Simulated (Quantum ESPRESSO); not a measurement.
# How the valence spectrum of 1H-TaS₂ bilayer changes with photon energy

1H-TaS₂ bilayer, a = 3.338 Å in the plane. Calculated in Quantum ESPRESSO with the PBEsol functional (a plane-wave cutoff of 544 eV and 12 × 12 × 1 k-points). Each shell's density of states is weighted with its atomic cross section and broadened (Gaussian of 0.15 eV, Lorentzian of 0.05 eV growing by 0.03 eV per eV of depth). Atoms further below the surface count less.

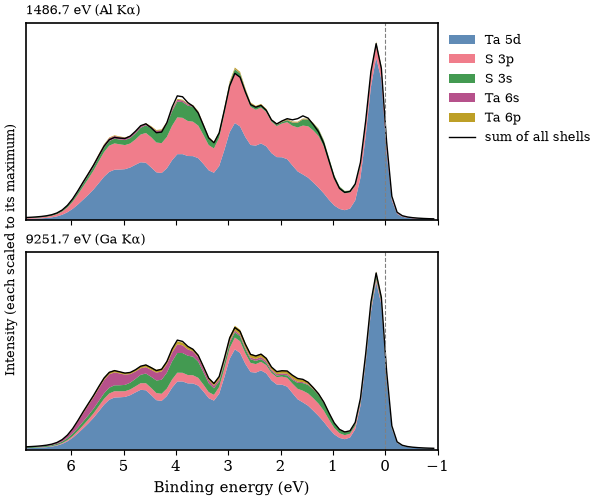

At 1486.7 eV the plotted intensity is mostly Ta 5d (61 %) with S 3p (32 %). At 9251.7 eV the plotted intensity is mainly Ta 5d (74 %). The share of Ta 5d grows the most on going to the higher photon energy. Between 1486.7 and 9251.7 eV the cross section per electron falls by a factor of 510 for S 3p and of 120 for Ta 5d. Another strong line lies outside the plot: S 3s at 12.1 eV.

Kohn–Sham levels stand in for ionisation energies here, which is an approximation. Spin–orbit coupling is left out; with Ta it would split and shift some states. The real material distorts into a charge-density wave below some temperature, which this small cell can't hold.

Measured cost of this study's runs, whether or not they are used above (PBEsol, TaS2, 6 atoms, k-mesh 12×12×1, cutoff 544.2 eV), all on 8 MPI ranks of Arm Neoverse N1, shared host:

| program | run | wall time |
| --- | --- | --- |
| Quantum ESPRESSO's pw.x | SCF | 54 s |
| Quantum ESPRESSO's projwfc.x | projections | 1.7 s |

Each time is that of one step. Some steps read the files of earlier runs, which need not all be listed here.

[This study's Quantum ESPRESSO runs used version 7.5.]
